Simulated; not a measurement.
# NaGdS₂: electron bands by spin

NaGdS₂ in the trigonal space group R3̄m; a = 4.014 Å and c = 19.878 Å. Calculated with the PBEsol+U functional (a plane-wave cutoff of 420 eV and 9 × 9 × 9 k-points). The cell of 4 atoms carries a moment of 7.00 μB. Zero is the Fermi level, the same for both spins.

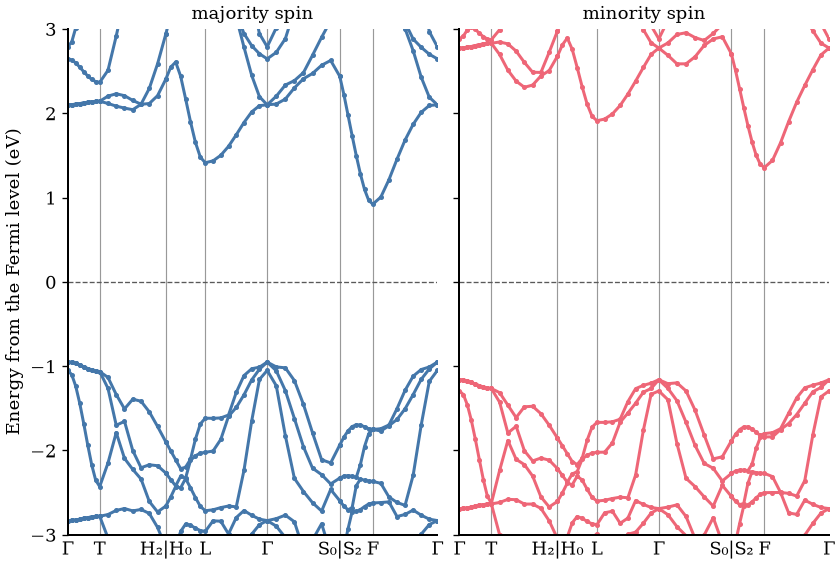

The majority spin has a gap of 1.87 eV at the Fermi level on these lines, from −0.95 to 0.92 eV. The minority spin has a gap of 2.52 eV at the Fermi level on these lines, from −1.16 to 1.36 eV. The bands are those of this one magnetic state; whether another order of the moments lies lower isn't tested here.

What the underlying runs cost (PBEsol+U, spin-polarised, NaGdS2, 4 atoms, k-mesh 9×9×9, cutoff 420 eV), all on 2 threads of AMD EPYC 9R45 (Zen 5), shared host:

| run | dense mesh | wall time |
| --- | --- | --- |
| relaxation of atoms | – | 22 s |
| SCF, dense-mesh levels and bands, from a saved state | 18×18×18 | 22 s |
